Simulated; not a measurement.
# NiO2: magnetic order and moments, part 2 of 2

The task, for NiO2: make a base run at the listed cell, then find which magnetic order is lowest.

DFT PBEsol, scalar-relativistic, plane waves, PAW for the base; runs at other levels say so in their headings and inputs. Steps at another level of theory say so in their titles or inputs.

## Step 7: Magnetic start with U = 3 eV: large parallel starting moments

Input file input.yaml:

```yaml
crystal:
  lattice:
    - [2.9121517351, 0.0, 0.0]
    - [-1.4560758676, 2.5219973823, 0.0]
    - [0.0, 0.0, 10.55527]
  atoms:
    - { symbol: Ni, position: [0.0, 0.0, 0.0], spin: 3.5 }
    - { symbol: Ni, position: [0.0, 0.0, 0.5], spin: 3.5 }
    - { symbol: O, position: [0.6666666667, 0.3333333333, 0.089079], spin: 2.5 }
    - { symbol: O, position: [0.6666666667, 0.3333333333, 0.410921], spin: 2.5 }
    - { symbol: O, position: [0.3333333333, 0.6666666667, 0.910921], spin: 2.5 }
    - { symbol: O, position: [0.3333333333, 0.6666666667, 0.589079], spin: 2.5 }
basis:
  ecutwfc: 420
kpoints:
  mp_grid: { grid: [12, 12, 4] }
hamiltonian:
  xc: pbesol
  hubbard: { sites: [{ species: Ni, l: d, u_eff: 3.0 }] }
scf:
  occupations: { method: gaussian, width: 0.05 }
output:
  forces: true
  stress: true
  eigenvalues: true
  populations: true
magnetization:
  spin_polarized: true
```

Launch:

```console
dft run input.yaml --threads 1 --pin off --max-ram 2560MiB --backend cpu --events-out ev --progress --plain --runs-dir out
```

Log:

```text
Warning: where an SCF of this run starts from atoms to list the orders of its open shells, Ni (sites 0, 1, from 0) starts with 2.00 μB on its 3d shell, in the place of the 3.50 μB that the deck gives it: its open shells can hold no more by Hund's first rule. To start from spheres of the given moment, type scf.initial_density.shell_occupations: []
Warning: where an SCF of this run starts from atoms to list the orders of its open shells, O (sites 2, 3, 4, 5, from 0) starts with 2.00 μB on its 2p shell, in the place of the 2.50 μB that the deck gives it: its open shells can hold no more by Hund's first rule. To start from spheres of the given moment, type scf.initial_density.shell_occupations: []
Warning: RAYON_NUM_THREADS=1 ignored (pool sized by the plan → 1); use --threads N
Ni: projections on atomic orbitals take those of the free atom [Ne] 3s2 3p6 3d8 4s2, of charge +0.00 (hamiltonian.pseudopotentials.projection_atoms); the dataset's partial waves leave at most 1.6e-6 of an orbital's norm unspanned inside its sphere
O: projections on atomic orbitals take those of the free atom [He] 2s2 2p4, of charge +0.00 (hamiltonian.pseudopotentials.projection_atoms); the dataset's partial waves leave at most 1.9e-8 of an orbital's norm unspanned inside its sphere
Engine: dft, x86_64-unknown-linux-gnu
Pseudopotentials: kind: paw
Pseudopotential: Ni, paw, valence charge 18, recommended cutoff 420 eV (normal), Ni.paw
Pseudopotential: O, paw, valence charge 6, recommended cutoff 420 eV (normal), O.paw
Functional definition: PBEsol
  exchange = pbesol_x
  correlation = pbesol_c
Crystal: 6 atoms, lattice volume = 77.523 Å³
Basis set: ecut = 420 eV, 1523 PW (Γ), exchange–correlation on 40×40×144 points (8 copies of the dense FFT grid, shifted against one another)
Bands: 47, of which v1, the nominal top of the filled ones, is band 30 counted from 1 (29 counted from 0)
Symmetry: 24 space group operations
Space group: P63/mmc (ITA 194), of the structure as read, at distance tolerance 4.3e-5 Å
Magnetic group: BNS 194.263 (UNI 1493), of the structure as read, at distance tolerance 4.3e-5 Å
k-points: 57 of 576
Non-local potential: Ni, projectors of the file, l = 0: 3, l = 1: 2, l = 2: 3, l = 3: 1
Non-local potential: O, projectors of the file, l = 0: 2, l = 1: 2, l = 2: 1
PAW form: soft (Blöchl's): semilocal exchange-correlation on the pseudo side does not see the compensation charge
PAW frozen core: Ni, regenerated for the run's functional, and the local potential with it (the file was generated under x = pbe(κ = 0.804, μ = 0.2195149727645171), c = pbe(β = 0.06672455060314922))
PAW frozen core: O, regenerated for the run's functional, and the local potential with it (the file was generated under x = pbe(κ = 0.804, μ = 0.2195149727645171), c = pbe(β = 0.06672455060314922))
PAW one-centre angular grid: Ni, 590 points (default); XC on 64 Gauss nodes
PAW one-centre angular grid: O, 110 points (default); XC on 64 Gauss nodes
Initial density: superposition of atomic densities (chi_scale 0.1, normalization cell, long waves kept (reshape's long-wave potential 0.29 eV rms))
Starting moments: Σ|m| = 17 μB on 6 of 6 sites
Initial wavefunctions: pseudopotential atomic-orbital guess
Functional: x = pbesol(κ = 0.804, μ = 0.12345679012345678), c = pbesol(β = 0.046)
SCF iter   1: F=—  HF=-13846.701003 eV  |F-HF|=—  |Δ(HF+E_count)|=         —  Δρ=3.88e-1 (↑1.18e-1 ↓3.88e-1)  dr2=9.16e1  dr2_m=3.37e1  M=8.000 μB ∫|m|=8.067 μB  β_m=0.30  ethr=3.10e-3  ⟨swp⟩=8.2  Hψ=23517  notcnv=0  defer=18
preconditioner: auto → none  [metal: Δε(μ)=0.032 eV  Ē_g=18.913 eV  σ=0.050 eV  W_gap=0.35  n_scr=26 (ndim 8)  ℏωp=28.0 eV  f_vac=0.257  D(μ)=1.81/eV (n_scr^D=6)  sad-step TF]
SCF iter   2: F=—  HF=-13838.376627 eV  |F-HF|=—  |Δ(HF+E_count)|=    8.32e0  Δρ=1.34e-1 (↑9.48e-2 ↓1.34e-1)  dr2=9.06e0  dr2_m=5.41e0  M=8.000 μB ∫|m|=8.142 μB  β_m=0.30  ethr=3.10e-3  ⟨swp⟩=3.5  Hψ=13547  notcnv=0  defer=637
SCF iter   3: F=—  HF=-13838.102575 eV  |F-HF|=—  |Δ(HF+E_count)|=   2.74e-1  Δρ=6.66e-2 (↑6.19e-2 ↓6.66e-2)  dr2=1.01e0  dr2_m=2.74e0  M=7.927 μB ∫|m|=8.018 μB  β_m=0.30  ethr=3.10e-3  ⟨swp⟩=2.5  Hψ=11141  notcnv=0  defer=653
SCF iter   4: F=—  HF=-13838.800600 eV  |F-HF|=—  |Δ(HF+E_count)|=   6.98e-1  Δρ=7.23e-2 (↑5.81e-2 ↓7.23e-2)  dr2=2.76e0  dr2_m=2.23e0  M=7.196 μB ∫|m|=7.320 μB  β_m=0.30  ethr=1.68e-3  ⟨swp⟩=2.6  Hψ=9213  notcnv=0  defer=678
SCF iter   5: F=—  HF=-13839.302867 eV  |F-HF|=—  |Δ(HF+E_count)|=   5.02e-1  Δρ=7.15e-2 (↑7.01e-2 ↓7.15e-2)  dr2=3.05e-1  dr2_m=3.42e0  M=5.854 μB ∫|m|=6.006 μB  β_m=0.30  ethr=1.68e-3  ⟨swp⟩=2.1  Hψ=7367  notcnv=0  defer=678
SCF iter   6: F=—  HF=-13839.927350 eV  |F-HF|=—  |Δ(HF+E_count)|=   6.24e-1  Δρ=6.78e-2 (↑6.64e-2 ↓6.78e-2)  dr2=1.25e-1  dr2_m=3.13e0  M=4.975 μB ∫|m|=5.155 μB  β_m=0.30  ethr=5.08e-4  ⟨swp⟩=2.3  Hψ=7336  notcnv=0  defer=670
SCF iter   7: F=—  HF=-13840.491742 eV  |F-HF|=—  |Δ(HF+E_count)|=   5.64e-1  Δρ=6.79e-2 (↑6.79e-2 ↓6.51e-2)  dr2=2.73e-2  dr2_m=3.11e0  M=3.981 μB ∫|m|=4.216 μB  β_m=0.30  ethr=2.09e-4  ⟨swp⟩=2.5  Hψ=7886  notcnv=0  defer=670
SCF iter   8: F=—  HF=-13841.051599 eV  |F-HF|=—  |Δ(HF+E_count)|=   5.60e-1  Δρ=7.83e-2 (↑7.65e-2 ↓7.83e-2)  dr2=2.11e-2  dr2_m=4.24e0  M=2.590 μB ∫|m|=2.920 μB  β_m=0.30  ethr=4.55e-5  ⟨swp⟩=2.4  Hψ=8444  notcnv=0  defer=670
SCF iter   9: F=—  HF=-13841.761970 eV  |F-HF|=—  |Δ(HF+E_count)|=   7.10e-1  Δρ=8.67e-2 (↑7.97e-2 ↓8.67e-2)  dr2=1.59e-1  dr2_m=4.87e0  M=1.350 μB ∫|m|=1.823 μB  β_m=0.30  ethr=3.51e-5  ⟨swp⟩=2.8  Hψ=9831  notcnv=0  defer=670
SCF iter  10: F=—  HF=-13842.606127 eV  |F-HF|=—  |Δ(HF+E_count)|=   8.44e-1  Δρ=8.55e-2 (↑6.42e-2 ↓8.55e-2)  dr2=8.44e-1  dr2_m=3.76e0  M=0.712 μB ∫|m|=1.312 μB  β_m=0.30  ethr=3.51e-5  ⟨swp⟩=3.1  Hψ=12227  notcnv=0  defer=653
[... 4 lines left out ...]
spin-set hold released at iteration 13 (site moments contracting): the magnetisation degrees of freedom join the quasi-Newton model from the next iteration; the mixer history was flushed
[... 15 lines left out ...]
SCF 1 converged in 27 iterations: F = -13844.051150 eV  dr2 = 2.44e-10
Symmetry: 1 space group operations
k-points: 292 of 576 (time reversal used)
Starting moments: Σ|m| = 14 μB on 6 of 6 sites
[... 1 line left out ...]
preconditioner: auto → none  [metal: Δε(μ)=0.003 eV  Ē_g=18.827 eV  σ=0.050 eV  W_gap=0.04  n_scr=26 (ndim 8)  ℏωp=28.0 eV  f_vac=0.257  D(μ)=9.48/eV (n_scr^D=134)  sad-step TF]
[... 5 lines left out ...]
SCF iter   7: F=—  HF=-13844.821655 eV  |F-HF|=—  |Δ(HF+E_count)|=    1.12e0  Δρ=1.06e-1 (↑1.06e-1 ↓7.91e-2)  dr2=1.40e1  dr2_m=1.76e0  M=0.000 μB ∫|m|=0.680 μB  β_m=0.17  ethr=2.24e-3  ⟨swp⟩=3.0  Hψ=51668  notcnv=0  defer=4435
SCF iter   8: F=—  HF=-13845.182707 eV  |F-HF|=—  |Δ(HF+E_count)|=   3.61e-1  Δρ=9.81e-2 (↑7.61e-2 ↓9.81e-2)  dr2=1.68e1  dr2_m=7.43e-1  M=-0.000 μB ∫|m|=0.598 μB  β_m=0.20  ethr=2.24e-3  ⟨swp⟩=2.4  Hψ=38546  notcnv=0  defer=4528
SCF iter   9: F=—  HF=-13843.978616 eV  |F-HF|=—  |Δ(HF+E_count)|=    1.20e0  Δρ=5.48e-2 (↑5.48e-2 ↓4.51e-2)  dr2=4.35e0  dr2_m=7.41e-1  M=0.313 μB ∫|m|=0.721 μB  β_m=0.30  ethr=2.24e-3  ⟨swp⟩=2.2  Hψ=41887  notcnv=0  defer=4506
SCF iter  10: F=—  HF=-13843.846705 eV  |F-HF|=—  |Δ(HF+E_count)|=   1.32e-1  Δρ=4.04e-2 (↑4.04e-2 ↓2.93e-2)  dr2=8.66e0  dr2_m=3.11e-1  M=1.123 μB ∫|m|=1.251 μB  β_m=0.65  ethr=2.24e-3  ⟨swp⟩=2.0  Hψ=30376  notcnv=0  defer=4506
SCF iter  11: F=—  HF=-13844.020252 eV  |F-HF|=—  |Δ(HF+E_count)|=   1.74e-1  Δρ=4.29e-2 (↑4.29e-2 ↓3.36e-2)  dr2=2.17e0  dr2_m=4.84e-1  M=0.127 μB ∫|m|=0.436 μB  β_m=0.49  ethr=2.24e-3  ⟨swp⟩=2.1  Hψ=34635  notcnv=0  defer=4450
SCF iter  12: F=—  HF=-13844.034863 eV  |F-HF|=—  |Δ(HF+E_count)|=   1.46e-2  Δρ=1.35e-2 (↑1.13e-2 ↓1.35e-2)  dr2=1.37e-1  dr2_m=4.48e-2  M=0.000 μB ∫|m|=0.296 μB  β_m=0.43  ethr=2.24e-3  ⟨swp⟩=2.5  Hψ=36723  notcnv=0  defer=4492
SCF iter  13: F=—  HF=-13844.021704 eV  |F-HF|=—  |Δ(HF+E_count)|=   1.32e-2  Δρ=1.39e-2 (↑1.12e-2 ↓1.39e-2)  dr2=4.11e-2  dr2_m=9.66e-2  M=0.000 μB ∫|m|=0.264 μB  β_m=0.72  ethr=2.28e-4  ⟨swp⟩=2.2  Hψ=37902  notcnv=0  defer=4312
SCF iter  14: F=—  HF=-13844.053674 eV  |F-HF|=—  |Δ(HF+E_count)|=   3.20e-2  Δρ=6.17e-3 (↑6.17e-3 ↓3.02e-3)  dr2=4.46e-2  dr2_m=3.31e-3  M=0.000 μB ∫|m|=0.179 μB  β_m=0.63  ethr=6.85e-5  ⟨swp⟩=2.3  Hψ=40086  notcnv=0  defer=4312
SCF iter  15: F=—  HF=-13844.064673 eV  |F-HF|=—  |Δ(HF+E_count)|=   1.10e-2  Δρ=5.87e-3 (↑5.72e-3 ↓5.87e-3)  dr2=1.92e-1  dr2_m=1.14e-3  M=0.000 μB ∫|m|=0.141 μB  β_m=0.41  ethr=6.85e-5  ⟨swp⟩=2.4  Hψ=42251  notcnv=0  defer=4294  recentre
SCF iter  16: F=—  HF=-13844.052776 eV  |F-HF|=—  |Δ(HF+E_count)|=   1.19e-2  Δρ=2.80e-3 (↑2.47e-3 ↓2.80e-3)  dr2=3.84e-2  dr2_m=9.86e-4  M=0.000 μB ∫|m|=0.138 μB  β_m=0.33  ethr=6.85e-5  ⟨swp⟩=2.4  Hψ=36464  notcnv=0  defer=4284
an SCF from ferromagnetic starting moments (2.00, 2.00, 2.50, 2.50, 2.50, 2.50 Bohr magnetons, atom by atom) was given up at its iteration 16, no further under the state that the run had reached than its residuals left open, since its moments had collapsed: that state stands; the SCF set out from the atoms and, under a Hubbard term, can stand on another filling of the shells than the run's state, so that by this SCF it is not known whether that order lies lower
WARN: the starting moments were not kept: the SCF closed with an absolute magnetisation of 5.3e-6 μB, where they sum to 17 μB in size (6 sites). That is at most 0.1 of that sum. Measured as dr2_m measures the in/out step, that magnetisation stands 1.2e-11 eV from none, at or under the dr2_threshold of 1.0e-7 eV: it is no larger than a step whose dr2_m would equal this threshold. The system may hold no moment; this SCF shows only that its start led to no more than that. To try another start: raise the starting moments (crystal.atoms[].spin, magnetization.per_species, magnetization.initial_magnetization, or on a non-collinear deck that types none of these the spinor_matrix: blocks that start its atoms; where the total moment is fixed, keep their sum and leave initial_magnetization as it is; typed ones take the place of any that the run laid by itself, positive ones on a crystal's lanthanoids without a Hubbard term where scf.initial_density.shell_occupations: [] is typed) or, if the notice of its spin-set hold's release reads "site moments contracting" or "site moments show no strong build", lengthen the hold (scf.mixing.spin_hold: { on: { confirm: 4 } }). Each may lead to a state that holds a moment. A second SCF, from the converged charge density, with the starting moments and any scf.initial_density.shell_occupations laid on it anew, would have followed, and was not run: the deck does not ask for one (magnetization.retry_lost_moments is false, the default). To let it run, set magnetization.retry_lost_moments: true and run the deck again, where that key's refused combinations let it; where memory then withholds it, that run's warning says so.
SCF converged after 27 iterations
Magnetization: 0.0000 μB (30.0000 up, 30.0000 down)
Absolute magnetization: 0.0000 μB (∫|ρ↑−ρ↓|, with the PAW one-centre terms)
Spin contamination: 0.0000 ħ² per cell (⟨S²⟩ above its minimum at these occupations)
Per-site moments (μB) at R_I (Å): [(1.2290356511274235e-6, 0.7946329827693105), (1.2290356511388959e-6, 0.7946329827693107), (-5.231125025637069e-7, 0.7946329827693106), (-5.231125026275893e-7, 0.7946329827693107), (-5.231125025752813e-7, 0.7946329827693105), (-5.231125026258414e-7, 0.7946329827693107)]
Free energy (F): -13844.051150 eV
Harris-Foulkes:  -13844.051150 eV  (|F-HF|=2.22e-10)
Internal energy: -13844.051150 eV  (E = F + TS)
E sigma→0 (E₀):  -13844.051150 eV
Fermi energy:    4.471601 eV
--- Per-component energies (eV) ---
  E_band       = -1178.543528
  E_kinetic    = 1236.277227
  E_local      = -14062.119604  (includes V_loc(G=0)·N_el)
  E_nonlocal   = 1450.501893
  E_hartree    = 5975.790355
  E_xc         = -453.469784
  E_vxc        = -583.331068  (∫ρ·V_xc dr)
  E_hubbard    = 3.122758  (on-site DFT+U / exact-exchange correction)
  E_vhub       = -18.377364  (the Hubbard potential's part of the band-sum identity)
  E_paw        = -3778.282795  (= ΣΔE_a)
  E_vpaw       = -1153.083668  (= ΣTr[D̂ρ^β])
  E_aug_tail   = 0.010010  (compensation charges beyond the density's cutoff)
  E_ewald      = -4216.416939
  E_core_change = 0.535729  (= ΣΔE_core)
  E_smearing   = -0.000000  (= −TS)
  E_closure    = 0.000000  (closes the sum)
  Σ components = -13844.051150   (vs F -13844.051150, Δ=0.00e0)
--- Forces (eV/Å), atoms counted from 1 ---
  atom   1  Ni     0.00000000     0.00000000     0.00000000
  atom   2  Ni     0.00000000     0.00000000     0.00000000
  atom   3  O      0.00000000     0.00000000    -0.92558119
  atom   4  O      0.00000000    -0.00000000     0.92558119
  atom   5  O     -0.00000000    -0.00000000     0.92558119
  atom   6  O     -0.00000000     0.00000000    -0.92558119
  max |Σ_I F_I| component: 2.31e-17 eV/Å
--- Stress (GPa, compression-positive) ---
      -18.729288      -0.000000      -0.000000
       -0.000000     -18.729288       0.000000
       -0.000000       0.000000      -7.106013
  P = ⅓ Tr σ = -14.8549 GPa (-148.549 kbar)
--- Band table (eV; the first three rows and the last of 114) ---
  k-point 0 ↑: bands = ["-99.1802", "-99.1802", "-59.7923", "-59.7923", "-59.7923", "-59.7923", "-59.4300", "-59.4300", "-14.6154", "-14.5912", "-12.5044", "-12.4604", "-1.2042", "-0.9881", "-0.9849", "-0.9849", "-0.9819", "-0.9819", "1.3120", "1.3120", "1.3130", "1.3130", "2.8294", "3.2135", "3.2135", "3.2288", "3.2288", "3.3078", "3.3879", "3.4861", "6.2403", "6.2403", "6.2523", "6.2523", "11.0251", "12.7221", "12.8796", "14.6302", "16.4998", "16.5988", "22.7038", "22.7038", "22.8470", "22.8470", "23.5775", "24.3078", "26.7887"]
  k-point 1 ↑: bands = ["-99.1802", "-99.1802", "-59.7923", "-59.7923", "-59.7923", "-59.7923", "-59.4300", "-59.4300", "-14.6119", "-14.5948", "-12.4979", "-12.4668", "-1.1741", "-1.0217", "-0.9844", "-0.9844", "-0.9823", "-0.9823", "1.3122", "1.3122", "1.3129", "1.3129", "2.8909", "3.2096", "3.2164", "3.2164", "3.2268", "3.2268", "3.4320", "3.4816", "6.2422", "6.2422", "6.2507", "6.2507", "11.1644", "12.1260", "13.4823", "14.4809", "16.5188", "16.5902", "22.7246", "22.7246", "22.8258", "22.8258", "23.6331", "24.1170", "26.8690"]
  k-point 2 ↑: bands = ["-99.1802", "-99.1802", "-59.7923", "-59.7923", "-59.7923", "-59.7923", "-59.4300", "-59.4300", "-14.6034", "-14.6034", "-12.4823", "-12.4823", "-1.0999", "-1.0999", "-0.9834", "-0.9834", "-0.9834", "-0.9834", "1.3125", "1.3125", "1.3125", "1.3125", "3.0413", "3.0413", "3.2214", "3.2214", "3.2214", "3.2214", "3.4658", "3.4658", "6.2463", "6.2463", "6.2463", "6.2463", "11.5546", "11.5546", "14.0700", "14.0700", "16.5589", "16.5589", "22.7735", "22.7735", "22.7735", "22.7735", "23.8166", "23.8166", "27.0270"]
  k-point 56 ↓: bands = ["-99.1772", "-99.1772", "-59.8143", "-59.8143", "-59.8143", "-59.8143", "-59.4251", "-59.4251", "-12.8639", "-12.8639", "-12.8433", "-12.8433", "-1.1438", "-1.1438", "-1.1374", "-1.1374", "-0.4554", "-0.4554", "0.9614", "0.9614", "1.0290", "1.0290", "1.4339", "1.4339", "1.7871", "1.7871", "2.7897", "2.7897", "2.8891", "2.8891", "5.5456", "5.5456", "5.5906", "5.5906", "17.2560", "17.2560", "17.9561", "17.9561", "18.0150", "18.0150", "18.9523", "18.9523", "19.9567", "19.9567", "21.1633", "21.1633", "21.6419"]
Occupation matrices written to <dir>
--- Löwdin populations: 6 sites ---
  site symbol       q [e]    m [muB]
     0     Ni     16.7766     0.0000
     1     Ni     16.7766     0.0000
     2      O      6.5531    -0.0000
     3      O      6.5531    -0.0000
     4      O      6.5531    -0.0000
     5      O      6.5531    -0.0000
  spilling = 0.003909 (of n_electrons = 60.000000)
```

It took 4.4 min on 1 thread of Intel Xeon at 2.70GHz, shared host; peak memory 1.7 GiB.

This run gives -2307.3419 eV/atom at zero smearing, pressure -14.85 GPa, largest force 0.926 eV/Å and a gap of 1.30 eV on the mesh. The moments have vanished. The log warns that the starting moments were lost.

## Step 8: Magnetic start with U = 5 eV: large parallel starting moments

input.yaml, as its differences from that of step 7:

```diff
@@ -18,3 +18,3 @@
   xc: pbesol
-  hubbard: { sites: [{ species: Ni, l: d, u_eff: 3.0 }] }
+  hubbard: { sites: [{ species: Ni, l: d, u_eff: 5.0 }] }
 scf:
@@ -26,2 +26,6 @@
   populations: true
+  write_density: true
+  write_potential: true
+  elf: true
+  volumetric_format: npy
 magnetization:
```

Launch:

```console
dft run input.yaml --threads 1 --pin off --max-ram 2560MiB --backend cpu --events-out ev --progress --plain --runs-dir out
```

Log, shortened:

```text
Warning: where an SCF of this run starts from atoms to list the orders of its open shells, Ni (sites 0, 1, from 0) starts with 2.00 μB on its 3d shell, in the place of the 3.50 μB that the deck gives it: its open shells can hold no more by Hund's first rule. To start from spheres of the [...]
Warning: RAYON_NUM_THREADS=1 ignored (pool sized by the plan → 1); use --threads N
Ni: projections on atomic orbitals take those of the free atom [Ne] 3s2 3p6 3d8 4s2, of charge +0.00 (hamiltonian.pseudopotentials.projection_atoms); the dataset's partial waves leave at most 1.6e-6 of an orbital's norm unspanned inside its sphere
O: projections on atomic orbitals take those of the free atom [He] 2s2 2p4, of charge +0.00 (hamiltonian.pseudopotentials.projection_atoms); the dataset's partial waves leave at most 1.9e-8 of an orbital's norm unspanned inside its sphere
[...]
[... 4 set-up lines as earlier in the session ...]
[...]
Crystal: 6 atoms, lattice volume = 77.523 Å³
[...]
WARN: the starting moments were not kept: the SCF closed with an absolute magnetisation of 3.7e-5 μB, where they sum to 17 μB in size (6 sites). That is at most 0.1 of that sum. Measured as dr2_m measures the in/out step, that magnetisation stands 6.2e-10 eV from none, at or under the [...]
Free energy (F): -13841.985543 eV
[...]
E sigma→0 (E₀):  -13841.985543 eV
Fermi energy:    4.440492 eV
[...]
--- Forces (eV/Å), atoms counted from 1 ---
  atom   1  Ni    -0.00000000    -0.00000000     0.00000000
  atom   2  Ni    -0.00000000     0.00000000     0.00000000
  atom   3  O      0.00000000     0.00000000    -0.86783879
  atom   4  O      0.00000000    -0.00000000     0.86783879
  atom   5  O     -0.00000000     0.00000000     0.86783879
  atom   6  O     -0.00000000     0.00000000    -0.86783879
[...]
--- Stress (GPa, compression-positive) ---
      -18.517037      -0.000000      -0.000000
       -0.000000     -18.517037       0.000000
       -0.000000       0.000000      -6.651515
  P = ⅓ Tr σ = -14.5619 GPa (-145.619 kbar)
--- Band table (eV; the first three rows and the last of 114) ---
[...]
Occupation matrices written to <dir>
--- Löwdin populations: 6 sites ---
  site symbol       q [e]    m [muB]
     0     Ni     16.7852     0.0000
     1     Ni     16.7852     0.0000
     2      O      6.5495    -0.0000
     3      O      6.5495    -0.0000
     4      O      6.5495    -0.0000
     5      O      6.5495    -0.0000
  spilling = 0.003861 (of n_electrons = 60.000000)
```

It took 6.3 min on 1 thread of Intel Xeon at 2.70GHz, shared host; peak memory 1.7 GiB.

By site:

```tsv
atom	Löwdin electrons
Ni1	16.79
Ni2	16.79
O3	6.55
O4	6.55
O5	6.55
O6	6.55
```

The Löwdin counts miss 0.23 of the 60 electrons, which the atomic orbitals do not span, so they are no charges.

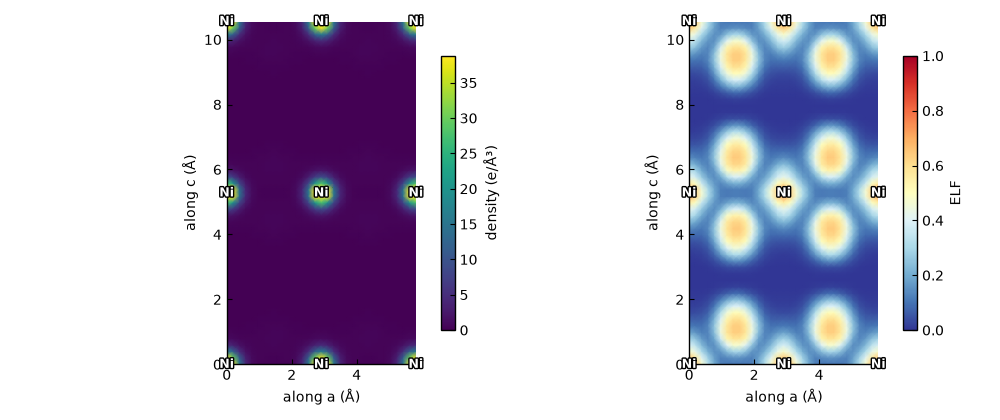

Density (left) and ELF (right) in a lattice plane of the grid's cell (edges 2.91 and 10.56 Å, at 0.000 of the third edge), which holds Ni. Only atoms in the plane are labelled; the density scale stops at 38.81 e/Å³. Both are smooth fields of the valence electrons: close to the nuclei they are not physical.

Outside the cores ELF peaks at 0.89 beside O, off the lines to its neighbours, 0.7 Å from O; 0.83 on the O–Ni line, 0.7 Å from O.

Read-out: -2306.9976 eV/atom at zero smearing, pressure -14.56 GPa, largest force 0.868 eV/Å and a gap of 1.29 eV on the mesh. The moments have vanished. The log warns that the starting moments were lost.

## Step 9: Outcome

The summary covers parts 1 to 2.

| quantity | value |
| --- | --- |
| base run | pressure -15.2 GPa, largest force 1.03 eV/Å, gap on the mesh 0.92 eV |
| magnetic state | non-magnetic from all starts in the table |
| large parallel starting moments with U = 3 eV | pressure -14.9 GPa, gap on the mesh 1.30 eV, moments lost |
| large parallel starting moments with U = 5 eV | pressure -14.6 GPa, gap on the mesh 1.29 eV, moments lost |

**Reading.** No start in the table keeps a moment. The listed cell is far from this method's equilibrium (-15.2 GPa, forces up to 1.03 eV/Å), so its values are not those of the relaxed crystal.
